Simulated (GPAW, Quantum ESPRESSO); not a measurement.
The Zn K edge of atom 5 in Al2ZnSe4 (I-4), with 4 Se at 2.44 Å (tetrahedral, site symmetry -4), was computed in 2 ways: full core hole (charged cell) and no core hole. Program and functional: Quantum ESPRESSO XSpectra, LDA, Lorentzian half width 0.83 eV; cells of 7 atoms.

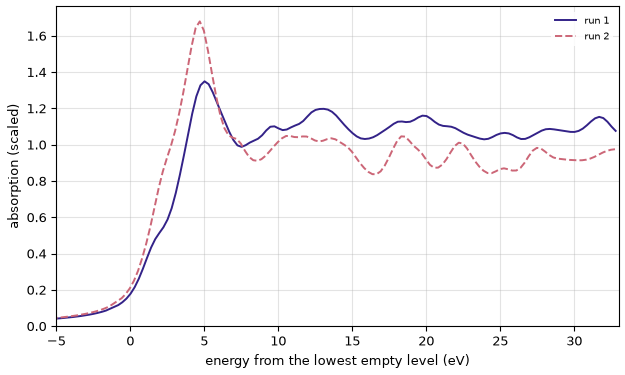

Each run is counted from its own lowest empty level or Fermi level and scaled to a mean of 1 over its first 20 eV. (XSpectra's own axis starts at xe0, in the gap; it has been shifted.)

**Question.** Which run is which?

Run 1: no core hole (area from −2 to 6 eV 5.0, main maxima 5.0 eV (1.35), 9.7 eV (1.10), 13.1 eV (1.20) and 19.7 eV (1.16)). Run 2: full core hole (charged cell) (area from −2 to 6 eV 6.4, main maxima 4.7 eV (1.68), 10.8 eV (1.05), 18.3 eV (1.05) and 22.2 eV (1.01)). With each curve scaled to its own mean, the area from −2 to 6 eV with the hole is 6.4 against 5.0, and the centre of weight from −1 to 20 eV moves by -0.7 eV: the hole pulls the absorber's empty states down.

Measured cost of this study's runs, whether or not they are used above (LDA, Al2ZnSe4, 7 atoms, cutoff 62 Ry), all on 4 MPI ranks of Arm Neoverse V2, shared host:

| program | run | k-mesh | core hole | wall time |
| --- | --- | --- | --- | --- |
| Quantum ESPRESSO's pw.x | SCF | 7×7×7 | – | 44 s |
| Quantum ESPRESSO's xspectra.x | absorption spectrum | 5×5×5 | – | 1.8 min |
| Quantum ESPRESSO's pw.x | SCF | 4×4×4 | FCH | 22 s |
| Quantum ESPRESSO's xspectra.x | absorption spectrum | 4×4×4 | FCH | 59 s |

Each time is that of one step. Some steps read the files of earlier runs, which need not all be listed here.

[Hosts, paths, dates, database ids (printed as entryN), source tags and the programs' standing remarks are cut or masked in the printed files.]

[Lists of maxima count a maximum above −3 eV only where it reaches 4 % of the highest in the window and stands out from its surroundings by 2 % of it (1.5 % where it reaches 55 %); shoulders and weaker maxima are passed over, and of the rest the first, up to two pre-edge ones and the few strongest are named.]

[This study's Quantum ESPRESSO runs used version 7.5.]
